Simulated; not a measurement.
# VInO4 (Cmcm): Co_V, q = −2

Aim: the structure, spin and electronic states of Co_V in VInO4 (Cmcm) with charge −2. The model is a cell of 48 host atoms with 1 V taken out and 1 Co put in.

Method: plane-wave PAW DFT, PBEsol; relaxation and single points of a defect supercell at fixed charge in a uniform background.

## (1) Set-up

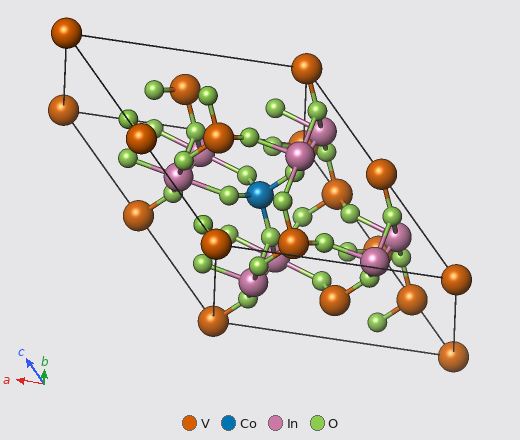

Start, viewed from a free direction; vanadium orange, cobalt blue, indium pink, oxygen green. Bonds to atoms that aren't drawn are left out. Some periodic images of atoms are drawn too.

The cell holds 48 atoms: 7 V, 1 Co, 8 In and 32 O. Cell: a = 10.825 Å, b = 8.776 Å, c = 10.294 Å, α = 68.6°, β = 49.0°, γ = 62.3°. It derives from VInO4 (space group Cmcm). Nearest the centre at fractional (0.195, 0.555, 0.445): Co5 at 0.00 Å, O29 at 1.66 Å, O18 at 1.66 Å, O45 at 1.77 Å, O34 at 1.77 Å, In16 at 3.49 Å, In10 at 3.49 Å, In15 at 3.53 Å. The cell carries charge −2.

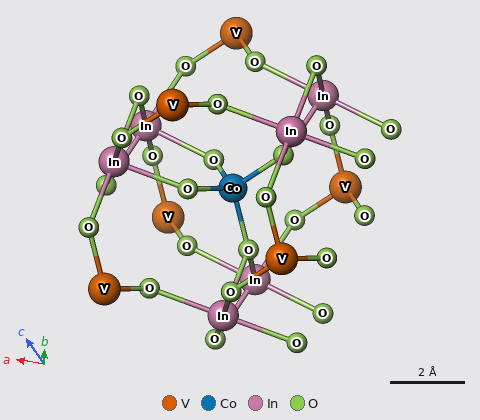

The atoms within 5 Å of the centre.

The host's dielectric constants go in as inputs: (4.37, 4.10, 4.02) for the electrons alone, (11.27, 8.42, 8.44) with the ions, from a response run on this crystal (DFPT, PBEsol) at that run's own cell.

The cell's shortest repeat is 8.8 Å.

## (2) Geometry, PBEsol

Each atom starts 0.05 Å or so off its site in a random direction: a symmetric start keeps its symmetry, and would miss off-centre moves and Jahn–Teller distortions. Forces are taken at the zone centre alone. The cell holds 2 electrons more than the neutral one, with a uniform background that keeps it neutral on the whole.

Input file qm2.relax_smeared/input.yaml:

```yaml
crystal:
  lattice:
    - [0.0, 8.54727281, 6.6422475]
    - [5.73624805, 0.0, 6.6422475]
    - [5.73624805, 8.54727281, 0.0]
  atoms:
    - { symbol: V, position: [0.30456279, 0.94543721, 0.05456279] }
    - { symbol: V, position: [0.30456279, 0.94543721, 0.55456279] }
    - { symbol: V, position: [0.80456279, 0.44543721, 0.05456279] }
    - { symbol: V, position: [0.80456279, 0.44543721, 0.55456279] }
    - { symbol: Co, position: [0.19543721, 0.55456279, 0.44543721] }
    - { symbol: V, position: [0.19543721, 0.55456279, 0.94543721] }
    - { symbol: V, position: [0.69543721, 0.05456279, 0.44543721] }
    - { symbol: V, position: [0.69543721, 0.05456279, 0.94543721] }
    - { symbol: In, position: [0.25, 0.25, 0.25] }
    - { symbol: In, position: [0.25, 0.25, 0.75] }
    - { symbol: In, position: [0.75, 0.75, 0.25] }
    - { symbol: In, position: [0.75, 0.75, 0.75] }
    - { symbol: In, position: [0.0, 0.0, 0.0] }
    - { symbol: In, position: [0.0, 0.0, 0.5] }
    - { symbol: In, position: [0.5, 0.5, 0.0] }
    - { symbol: In, position: [0.5, 0.5, 0.5] }
    - { symbol: O, position: [0.14926904, 0.39654553, 0.10345447] }
    - { symbol: O, position: [0.14926904, 0.39654553, 0.60345447] }
    - { symbol: O, position: [0.64926904, 0.89654553, 0.10345447] }
    - { symbol: O, position: [0.64926904, 0.89654553, 0.60345447] }
    - { symbol: O, position: [0.14654553, 0.89926904, 0.10073096] }
    - { symbol: O, position: [0.14654553, 0.89926904, 0.60073096] }
    - { symbol: O, position: [0.64654553, 0.39926904, 0.10073096] }
    - { symbol: O, position: [0.64654553, 0.39926904, 0.60073096] }
    - { symbol: O, position: [0.35073096, 0.10345447, 0.39654553] }
    - { symbol: O, position: [0.35073096, 0.10345447, 0.89654553] }
    - { symbol: O, position: [0.85073096, 0.60345447, 0.39654553] }
    - { symbol: O, position: [0.85073096, 0.60345447, 0.89654553] }
    - { symbol: O, position: [0.35345447, 0.60073096, 0.39926904] }
    - { symbol: O, position: [0.35345447, 0.60073096, 0.89926904] }
    - { symbol: O, position: [0.85345447, 0.10073096, 0.39926904] }
    - { symbol: O, position: [0.85345447, 0.10073096, 0.89926904] }
    - { symbol: O, position: [0.00921676, 0.74078324, 0.01611997] }
    - { symbol: O, position: [0.00921676, 0.74078324, 0.51611997] }
    - { symbol: O, position: [0.50921676, 0.24078324, 0.01611997] }
    - { symbol: O, position: [0.50921676, 0.24078324, 0.51611997] }
    - { symbol: O, position: [0.49078324, 0.75921676, 0.48388003] }
    - { symbol: O, position: [0.49078324, 0.75921676, 0.98388003] }
    - { symbol: O, position: [0.99078324, 0.25921676, 0.48388003] }
    - { symbol: O, position: [0.99078324, 0.25921676, 0.98388003] }
    - { symbol: O, position: [0.23388003, 0.01611997, 0.24078324] }
    - { symbol: O, position: [0.23388003, 0.01611997, 0.74078324] }
    - { symbol: O, position: [0.73388003, 0.51611997, 0.24078324] }
    - { symbol: O, position: [0.73388003, 0.51611997, 0.74078324] }
    - { symbol: O, position: [0.26611997, 0.48388003, 0.25921676] }
    - { symbol: O, position: [0.26611997, 0.48388003, 0.75921676] }
    - { symbol: O, position: [0.76611997, 0.98388003, 0.25921676] }
    - { symbol: O, position: [0.76611997, 0.98388003, 0.75921676] }
  host:
    repeats: [1, 1, 1]
    atoms:
      - { symbol: V, position: [0.30456279, 0.94543721, 0.05456279] }
      - { symbol: V, position: [0.30456279, 0.94543721, 0.55456279] }
      # ... 46 more atoms of the perfect host
total_charge: -2
basis:
  ecutwfc: 420
  xc_grid: 2
hamiltonian:
  xc: pbesol
kpoints:
  mp_grid: { grid: [1, 1, 1] }
scf:
  occupations: { method: fermi_dirac, width: 0.01 }
  max_iter: 60
output:
  forces: true
  charged_corrections:
    epsilon: [4.37, 4.1, 4.02]
    static_epsilon: [11.27, 8.42, 8.44]
    defect_position: [0.195437, 0.554563, 0.445437]
relax:
  f_tol: 0.01
  max_steps: 80
  random_displacement: { amplitude: 0.05, seed: 7 }
checkpoint:
  write: "../qm2.relax_smeared.run"
  compress: false
  write_wavefunctions: true
  write_every: 100000
```

The run is started by

```bash
> dft run input.yaml --threads 4 --pin off --max-ram 7536MiB --backend cpu --events-out ev --progress --plain --runs-dir out
```

Numbers of over 12 decimals in the logs are rounded to 6 here.

What it wrote:

```text
[... repeated set-up lines and file paths are left out, and long positions are rounded to six places ...]
Engine: dft, x86_64-unknown-linux-gnu
Pseudopotentials: kind: paw
Pseudopotential: V, paw, valence charge 13, recommended cutoff 420 eV (normal), V.paw
Pseudopotential: Co, paw, valence charge 17, recommended cutoff 420 eV (normal), Co.paw
Pseudopotential: In, paw, valence charge 13, recommended cutoff 420 eV (normal), In.paw
Pseudopotential: O, paw, valence charge 6, recommended cutoff 420 eV (normal), O.paw
Functional definition: PBEsol
  exchange = pbesol_x
  correlation = pbesol_c
Crystal: 48 atoms, lattice volume = 651.329 Å³
Basis set: ecut = 420 eV, 12709 PW (Γ), exchange–correlation on 150×120×144 points (8 copies of the dense FFT grid, shifted against one another)
Bands: 251, of which v1, the nominal top of the filled ones, is band 203 counted from 1 (202 counted from 0)
Symmetry: 1 space group operations
k-points: 1
Non-local potential: V, projectors of the file, l = 0: 3, l = 1: 2, l = 2: 3, l = 3: 1
Non-local potential: Co, projectors of the file, l = 0: 3, l = 1: 2, l = 2: 3, l = 3: 1
Non-local potential: In, projectors of the file, l = 0: 2, l = 1: 2, l = 2: 2, l = 3: 2
Non-local potential: O, projectors of the file, l = 0: 2, l = 1: 2, l = 2: 1
PAW form: soft (Blöchl's): semilocal exchange-correlation on the pseudo side does not see the compensation charge
PAW frozen core: V, regenerated for the run's functional, and the local potential with it (the file was generated under x = pbe(κ = 0.804, μ = 0.219515), c = pbe(β = 0.066725))
PAW frozen core: Co, regenerated for the run's functional, and the local potential with it (the file was generated under x = pbe(κ = 0.804, μ = 0.219515), c = pbe(β = 0.066725))
PAW frozen core: In, regenerated for the run's functional, and the local potential with it (the file was generated under x = pbe(κ = 0.804, μ = 0.219515), c = pbe(β = 0.066725))
PAW frozen core: O, regenerated for the run's functional, and the local potential with it (the file was generated under x = pbe(κ = 0.804, μ = 0.219515), c = pbe(β = 0.066725))
PAW one-centre angular grid: V, 590 points (default); XC on 64 Gauss nodes
PAW one-centre angular grid: Co, 590 points (default); XC on 64 Gauss nodes
PAW one-centre angular grid: In, 590 points (default); XC on 64 Gauss nodes
PAW one-centre angular grid: O, 110 points (default); XC on 64 Gauss nodes
Initial density: superposition of atomic densities (neutral atoms scaled as one to the charged cell's electrons: chi_scale 0, normalization atom), corrected by the library's trained network
Initial wavefunctions: pseudopotential atomic-orbital guess
Functional: x = pbesol(κ = 0.804, μ = 0.123457), c = pbesol(β = 0.046)
SCF iter   1: F=—  HF=-87436.329788 eV  |F-HF|=—  |Δ(HF+E_count)|=         —  Δρ=3.68e-2  dr2=1.06e1  ethr=1.77e-3  ⟨swp⟩=6.0  Hψ=900  notcnv=0  defer=33
preconditioner: auto → Resta (q_TF=auto, 2.522 Å⁻¹)  ε∞=5.9  [insulator: Δε(μ)=0.148 eV  Ē_g=12.145 eV  σ=0.010 eV  W_gap=1.00  n_scr=190 (ndim 8)  ℏωp=26.9 eV  f_vac=0.122  D(μ)=0.24/eV (n_scr^D=0)  ε∞_Penn≈5.9]
SCF iter   2: F=—  HF=-87439.125435 eV  |F-HF|=—  |Δ(HF+E_count)|=    2.80e0  Δρ=1.77e-1  dr2=2.29e2  ethr=1.77e-3  ⟨swp⟩=2.0  Hψ=502  notcnv=0  defer=38  recentre
SCF iter   3: F=—  HF=-87435.670029 eV  |F-HF|=—  |Δ(HF+E_count)|=    3.46e0  Δρ=3.00e-2  dr2=8.04e0  ethr=1.77e-3  ⟨swp⟩=2.0  Hψ=506  notcnv=0  defer=34
SCF iter   4: F=—  HF=-87434.976196 eV  |F-HF|=—  |Δ(HF+E_count)|=   6.94e-1  Δρ=2.05e-2  dr2=2.15e0  ethr=1.77e-3  ⟨swp⟩=2.0  Hψ=297  notcnv=0  defer=39
SCF iter   5: F=—  HF=-87434.660683 eV  |F-HF|=—  |Δ(HF+E_count)|=   3.16e-1  Δρ=1.46e-2  dr2=7.32e-1  ethr=5.30e-4  ⟨swp⟩=5.0  Hψ=428  notcnv=0  defer=39
SCF iter   6: F=—  HF=-87434.659977 eV  |F-HF|=—  |Δ(HF+E_count)|=   7.06e-4  Δρ=1.52e-2  dr2=6.29e-1  ethr=1.80e-4  ⟨swp⟩=2.0  Hψ=297  notcnv=0  defer=39
SCF iter   7: F=—  HF=-87434.650967 eV  |F-HF|=—  |Δ(HF+E_count)|=   9.01e-3  Δρ=1.80e-2  dr2=1.95e0  ethr=1.55e-4  ⟨swp⟩=2.0  Hψ=224  notcnv=0  defer=39  recentre
SCF iter   8: F=—  HF=-87434.599444 eV  |F-HF|=—  |Δ(HF+E_count)|=   5.15e-2  Δρ=7.08e-3  dr2=2.43e-1  ethr=1.55e-4  ⟨swp⟩=3.0  Hψ=225  notcnv=0  defer=39
SCF iter   9: F=—  HF=-87434.592575 eV  |F-HF|=—  |Δ(HF+E_count)|=   6.87e-3  Δρ=3.56e-3  dr2=1.16e-1  ethr=5.99e-5  ⟨swp⟩=2.0  Hψ=297  notcnv=0  defer=39
SCF iter  10: F=—  HF=-87434.589064 eV  |F-HF|=—  |Δ(HF+E_count)|=   3.51e-3  Δρ=4.53e-3  dr2=1.15e-1  ethr=2.85e-5  ⟨swp⟩=2.0  Hψ=223  notcnv=0  defer=39
SCF iter  11: F=—  HF=-87434.585873 eV  |F-HF|=—  |Δ(HF+E_count)|=   3.19e-3  Δρ=2.12e-3  dr2=3.17e-2  ethr=2.84e-5  ⟨swp⟩=2.0  Hψ=216  notcnv=0  defer=39
SCF iter  12: F=—  HF=-87434.585765 eV  |F-HF|=—  |Δ(HF+E_count)|=   1.08e-4  Δρ=3.57e-3  dr2=4.26e-2  ethr=7.82e-6  ⟨swp⟩=2.0  Hψ=223  notcnv=0  defer=39
SCF iter  13: F=—  HF=-87434.583729 eV  |F-HF|=—  |Δ(HF+E_count)|=   2.04e-3  Δρ=1.66e-3  dr2=1.40e-2  ethr=7.82e-6  ⟨swp⟩=2.0  Hψ=219  notcnv=0  defer=39
SCF iter  14: F=—  HF=-87434.583269 eV  |F-HF|=—  |Δ(HF+E_count)|=   4.60e-4  Δρ=1.78e-3  dr2=1.26e-2  ethr=3.44e-6  ⟨swp⟩=3.0  Hψ=226  notcnv=0  defer=39
SCF iter  15: F=—  HF=-87434.582939 eV  |F-HF|=—  |Δ(HF+E_count)|=   3.30e-4  Δρ=1.12e-3  dr2=6.28e-3  ethr=3.11e-6  ⟨swp⟩=2.0  Hψ=213  notcnv=0  defer=39
SCF iter  16: F=—  HF=-87434.582703 eV  |F-HF|=—  |Δ(HF+E_count)|=   2.36e-4  Δρ=8.24e-4  dr2=4.50e-3  ethr=1.55e-6  ⟨swp⟩=2.0  Hψ=213  notcnv=0  defer=39
SCF iter  17: F=—  HF=-87434.582559 eV  |F-HF|=—  |Δ(HF+E_count)|=   1.44e-4  Δρ=9.55e-4  dr2=6.00e-3  ethr=1.11e-6  ⟨swp⟩=2.0  Hψ=213  notcnv=0  defer=39
SCF iter  18: F=—  HF=-87434.582496 eV  |F-HF|=—  |Δ(HF+E_count)|=   6.35e-5  Δρ=8.76e-4  dr2=5.35e-3  ethr=1.11e-6  ⟨swp⟩=1.0  Hψ=212  notcnv=0  defer=39
SCF iter  19: F=—  HF=-87434.582463 eV  |F-HF|=—  |Δ(HF+E_count)|=   3.24e-5  Δρ=7.71e-4  dr2=4.36e-3  ethr=1.11e-6  ⟨swp⟩=1.0  Hψ=212  notcnv=0  defer=39
SCF iter  20: F=—  HF=-87434.582431 eV  |F-HF|=—  |Δ(HF+E_count)|=   3.20e-5  Δρ=7.33e-4  dr2=3.98e-3  ethr=1.07e-6  ⟨swp⟩=1.0  Hψ=212  notcnv=0  defer=39
SCF iter  21: F=—  HF=-87434.582383 eV  |F-HF|=—  |Δ(HF+E_count)|=   4.85e-5  Δρ=7.30e-4  dr2=3.80e-3  ethr=9.81e-7  ⟨swp⟩=1.0  Hψ=212  notcnv=0  defer=39
SCF iter  22: F=—  HF=-87434.582309 eV  |F-HF|=—  |Δ(HF+E_count)|=   7.39e-5  Δρ=7.09e-4  dr2=3.48e-3  ethr=9.36e-7  ⟨swp⟩=1.0  Hψ=212  notcnv=0  defer=39
SCF iter  23: F=—  HF=-87434.582284 eV  |F-HF|=—  |Δ(HF+E_count)|=   2.46e-5  Δρ=6.69e-4  dr2=3.03e-3  ethr=8.57e-7  ⟨swp⟩=1.0  Hψ=212  notcnv=0  defer=39
[...]
relax step   4: F+E_penalty+E_count = -87436.05462663 eV  Δ(F+E_penalty+E_count) = -4.198e-2 eV  max|allowed force component| = 9.126e-2 eV/Å  Δτ_max = 0.0281 Å  (28 SCF iters, dr2 threshold 8.85e-6 eV, accepted)
relax step   5: F+E_penalty+E_count = -87436.05847058 eV  Δ(F+E_penalty+E_count) = -3.844e-3 eV  max|allowed force component| = 6.389e-2 eV/Å  Δτ_max = 0.0094 Å  (40 SCF iters, dr2 threshold 5.21e-7 eV, accepted)
relax step   6: F+E_penalty+E_count = -87436.06114199 eV  Δ(F+E_penalty+E_count) = -2.671e-3 eV  max|allowed force component| = 6.732e-2 eV/Å  Δτ_max = 0.0544 Å  (16 SCF iters, dr2 threshold 2.55e-7 eV, accepted)
relax step   7: F+E_penalty+E_count = -87436.06225753 eV  Δ(F+E_penalty+E_count) = -1.116e-3 eV  max|allowed force component| = 1.231e-2 eV/Å  Δτ_max = 0.0152 Å  (19 SCF iters, dr2 threshold 2.22e-6 eV, accepted)
relax step   8: F+E_penalty+E_count = -87436.06231649 eV  Δ(F+E_penalty+E_count) = -5.896e-5 eV  max|allowed force component| = 1.039e-2 eV/Å  Δτ_max = 0.0049 Å  (27 SCF iters, accepted)
SCF iter   1: F=—  HF=-87436.061626 eV  |F-HF|=—  |Δ(HF+E_count)|=         —  Δρ=2.35e-4  dr2=8.50e-5  ethr=1.74e-7  ⟨swp⟩=5.0  Hψ=553  notcnv=0  defer=40
SCF iter   2: F=—  HF=-87436.062438 eV  |F-HF|=—  |Δ(HF+E_count)|=   8.11e-4  Δρ=8.51e-4  dr2=1.35e-3  ethr=2.09e-8  ⟨swp⟩=2.0  Hψ=493  notcnv=0  defer=40
SCF iter   3: F=—  HF=-87436.062408 eV  |F-HF|=—  |Δ(HF+E_count)|=   2.98e-5  Δρ=8.83e-4  dr2=1.49e-3  ethr=2.09e-8  ⟨swp⟩=2.0  Hψ=415  notcnv=0  defer=40
SCF iter   4: F=—  HF=-87436.062336 eV  |F-HF|=—  |Δ(HF+E_count)|=   7.18e-5  Δρ=3.48e-4  dr2=2.41e-4  ethr=2.09e-8  ⟨swp⟩=2.0  Hψ=415  notcnv=0  defer=40
SCF iter   5: F=—  HF=-87436.062331 eV  |F-HF|=—  |Δ(HF+E_count)|=   5.48e-6  Δρ=2.73e-4  dr2=1.22e-4  ethr=2.09e-8  ⟨swp⟩=2.0  Hψ=215  notcnv=0  defer=40
SCF iter   6: F=—  HF=-87436.062323 eV  |F-HF|=—  |Δ(HF+E_count)|=   7.19e-6  Δρ=4.42e-5  dr2=4.05e-6  ethr=2.09e-8  ⟨swp⟩=2.0  Hψ=212  notcnv=0  defer=40
SCF iter   7: F=—  HF=-87436.062323 eV  |F-HF|=—  |Δ(HF+E_count)|=   1.68e-7  Δρ=1.16e-5  dr2=8.39e-7  ethr=9.97e-10  ⟨swp⟩=2.0  Hψ=212  notcnv=0  defer=40
SCF iter   8: F=—  HF=-87436.062323 eV  |F-HF|=—  |Δ(HF+E_count)|=   1.23e-8  Δρ=1.02e-5  dr2=6.94e-7  ethr=2.07e-10  ⟨swp⟩=1.0  Hψ=211  notcnv=0  defer=40
SCF iter   9: F=—  HF=-87436.062323 eV  |F-HF|=—  |Δ(HF+E_count)|=   2.17e-8  Δρ=9.52e-6  dr2=5.88e-7  ethr=1.71e-10  ⟨swp⟩=1.0  Hψ=211  notcnv=0  defer=40
SCF iter  10: F=—  HF=-87436.062323 eV  |F-HF|=—  |Δ(HF+E_count)|=   5.54e-8  Δρ=6.51e-6  dr2=2.89e-7  ethr=1.45e-10  ⟨swp⟩=2.0  Hψ=217  notcnv=0  defer=40
SCF iter  11: F=—  HF=-87436.062323 eV  |F-HF|=—  |Δ(HF+E_count)|=   4.54e-9  Δρ=1.10e-5  dr2=4.13e-7  ethr=7.13e-11  ⟨swp⟩=2.0  Hψ=257  notcnv=0  defer=40
SCF iter  12: F=—  HF=-87436.062323 eV  |F-HF|=—  |Δ(HF+E_count)|=   1.01e-8  Δρ=7.89e-6  dr2=2.83e-7  ethr=7.13e-11  ⟨swp⟩=1.0  Hψ=211  notcnv=0  defer=40
SCF iter  13: F=—  HF=-87436.062323 eV  |F-HF|=—  |Δ(HF+E_count)|=   4.64e-9  Δρ=6.05e-6  dr2=2.01e-7  ethr=6.97e-11  ⟨swp⟩=1.0  Hψ=211  notcnv=0  defer=40
SCF iter  14: F=—  HF=-87436.062323 eV  |F-HF|=—  |Δ(HF+E_count)|=   8.34e-9  Δρ=6.38e-6  dr2=1.89e-7  ethr=4.95e-11  ⟨swp⟩=1.0  Hψ=211  notcnv=0  defer=40
SCF iter  15: F=-87436.062323 eV  HF=-87436.062323 eV  |F-HF|=7.29e-8  |Δ(HF+E_count)|=   9.56e-9  Δρ=4.15e-6  dr2=9.03e-8  ethr=2.46e-11  ⟨swp⟩=2.0  Hψ=600  notcnv=0
SCF 9 converged in 15 iterations: F = -87436.062323 eV  dr2 = 9.03e-8
relax step   9: F+E_penalty+E_count = -87436.06232307 eV  Δ(F+E_penalty+E_count) = -6.578e-6 eV  max|allowed force component| = 1.256e-3 eV/Å  Δτ_max = 0.0019 Å  (15 SCF iters, accepted)
NSCF: frozen V_eff on 1 k-points
the band table was solved once a step of the walk had ended and its energy, with any forces and stress, was formed, with the checks that follow a solve (924 applications of the Hamiltonian). They found nothing against the state; [...]
SCF converged after 15 iterations
Free energy (F): -87436.062323 eV
Harris-Foulkes:  -87436.062323 eV  (|F-HF|=7.29e-8)
Internal energy: -87436.036983 eV  (E = F + TS)
E sigma→0 (E₀):  -87436.049653 eV
Entropy (-TS):   -0.025340 eV (-0.528 meV/atom)
Fermi energy:    8.133807 eV
--- Per-component energies (eV) ---
  E_band       = -3268.363535
  E_kinetic    = 10362.252668
  E_local      = -38023.141343  (includes V_loc(G=0)·N_el)
  E_nonlocal   = 4652.071647
  E_hartree    = 15172.403165
  E_xc         = -5086.079048
  E_vxc        = -5128.626929  (∫ρ·V_xc dr)
  E_paw        = -46665.472182  (= ΣΔE_a)
  E_vpaw       = -5475.823111  (= ΣTr[D̂ρ^β])
  E_aug_tail   = 0.079073  (compensation charges beyond the density's cutoff)
  E_ewald      = -27852.403568
  E_core_change = 4.252606  (= ΣΔE_core)
  E_smearing   = -0.025340  (= −TS)
  E_closure    = -0.000000  (closes the sum)
  E_deformation_potential = -28.818153  (in the stress; not in F)
  Σ components = -87436.062323   (vs F -87436.062323, Δ=0.00e0)
--- Forces (eV/Å), atoms counted from 1 ---
  atom   1  V      0.00025125     0.00002820     0.00045469
  atom   2  V      0.00048404    -0.00000591     0.00042761
  [... 2 atoms left out ...]
  atom   5  Co     0.00064106    -0.00125739     0.00002286
  [... 3 atoms left out ...]
  atom   9  In     0.00043241     0.00031352    -0.00024676
  atom  10  In    -0.00036678     0.00052696     0.00003563
  [... 3 atoms left out ...]
  atom  14  In    -0.00001597    -0.00009029     0.00057902
  atom  15  In    -0.00023103     0.00013809     0.00002019
  atom  16  In    -0.00033155     0.00054838    -0.00007138
  [... 1 atom left out ...]
  atom  18  O     -0.00017206    -0.00031345    -0.00026438
  [... 10 atoms left out ...]
  atom  29  O     -0.00033179    -0.00013215     0.00053916
  [... 4 atoms left out ...]
  atom  34  O     -0.00042279    -0.00013012    -0.00053399
  [... 10 atoms left out ...]
  atom  45  O     -0.00016636     0.00039077     0.00002531
  [... 3 atoms left out ...]
  max |Σ_I F_I| component: 6.92e-5 eV/Å
--- Charged-cell corrections in eV (Makov–Payne, q = -2.000 e, ε = [11.270, 8.420, 8.440]) ---
  F (periodic)     = -87436.062323  (uncorrected; the corrections below are reported, never added to it)
  E_corr1          = +1.024886  (monopole, q²α_M/2ε̄L, of the cell on which ε is isotropic)
  F Makov-Payne    = -87435.037437  (F + E_corr1; no measured alignment; for a localised charge, not one spread in a band: unchecked)
  no potential alignment in this run, which stands beside a crystal: run the host's input off dft write-host-input, and read the two finished runs by dft place-levels (neither reads a slab, a wire or a sheet, whose cell leaves a vacuum)
--- Band table (eV) ---
  k-point 0: bands = ["-87.7144", "-58.0457", "-58.0456", "-58.0047", [... 243 left out ...] "12.5853", "12.8831", "13.3017", "13.3388"]
--- Relaxed structure (9 steps of the walk, 9 accepted, 0 SCFs on fresh bases) ---
  F+E_penalty+E_count = -87436.06232307 eV   max|allowed force component| = 1.256e-3 eV/Å
  atoms:
    - { symbol: V, position: [0.305450, 0.949719, 0.051028] }
    - { symbol: V, position: [0.305203, 0.944255, 0.556503] }
    [... 2 atoms left out ...]
    - { symbol: Co, position: [0.190891, 0.558523, 0.442216] }
    [... 3 atoms left out ...]
    - { symbol: In, position: [0.247974, 0.253424, 0.254077] }
    - { symbol: In, position: [0.243643, 0.259682, 0.741086] }
    [... 3 atoms left out ...]
    - { symbol: In, position: [0.002767, -0.005324, 0.499313] }
    - { symbol: In, position: [0.495987, 0.501453, 0.006081] }
    - { symbol: In, position: [0.489753, 0.505823, 0.494937] }
    [... 1 atom left out ...]
    - { symbol: O, position: [0.139481, 0.395822, 0.604838] }
    [... 10 atoms left out ...]
    - { symbol: O, position: [0.353469, 0.610092, 0.390813] }
    [... 4 atoms left out ...]
    - { symbol: O, position: [0.001012, 0.748433, 0.523061] }
    [... 10 atoms left out ...]
    - { symbol: O, position: [0.271713, 0.477688, 0.252328] }
    [... 3 atoms left out ...]
```

It took 71 s on 4 threads of Intel Xeon Platinum 8488C (Sapphire Rapids), shared host; peak memory 1 GiB.

(Continued in part 2 of 2.)

[Logs are printed without paths, hosts, clocks, repeated set-up lines and the standing remarks that a program may print on its own settings, such as how far it seeks lower states.]

[Hosts, paths, dates, database ids (printed as entryN), source tags and the programs' standing remarks are cut or masked in the printed files.]

[A defect's name tells the site on which it was built; relaxed atoms can leave that site.]

[For some hosts the program warned that the k-mesh of the response run may be too coarse for force constants and the static dielectric constant; such warnings are not shown here.]
